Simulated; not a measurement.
# Phonons of NaH

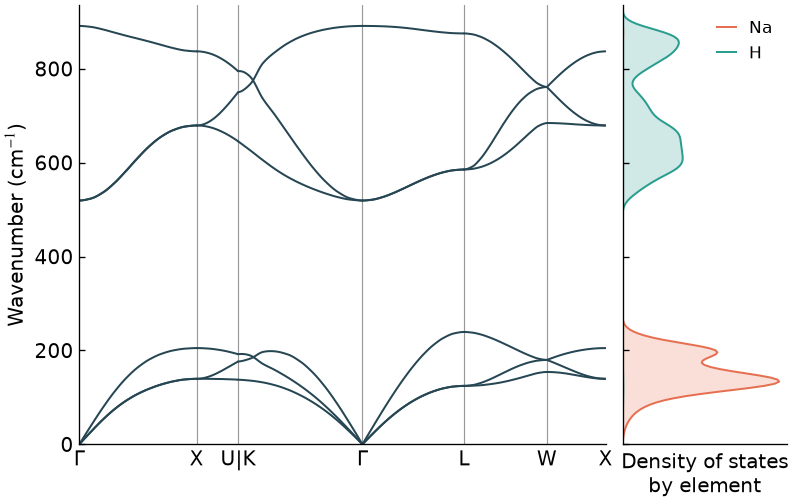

NaH in the cubic space group Fm3̄m, a = 4.791 Å. The plot shows phonons computed with PBEsol by density-functional perturbation theory on 4 × 4 × 4 wavevectors, at the computed lattice constants. The density of states beside it is slightly smoothed.

A gap from 239 to 519 cm⁻¹ parts the acoustic from the optical branches. Under the gap Na carries nearly 100 % of the kinetic energy, over it H carries nearly 100 %. Half of the modes lie below 239 cm⁻¹, and the density of states is highest near 134 cm⁻¹. Along Γ–X, for example, the two lowest branches coincide: they are the transverse acoustic pair, which reaches 140 cm⁻¹ at X. At 300 K the thermal energy kT corresponds to 209 cm⁻¹; the harmonic heat capacity then reaches 69 % of the classical 3R per mole of atoms. The LO–TO splitting is included. It puts the highest mode at Γ, approached from X, at 891 cm⁻¹; without it all modes there would lie at 519 cm⁻¹ or below.

Cost of the run (DFPT phonons, PBEsol, NaH, 2 atoms, k-mesh 8×8×8, cutoff 420 eV, q-mesh 4×4×4): 45 s of wall time on 2 threads of Arm Neoverse V1, shared host.
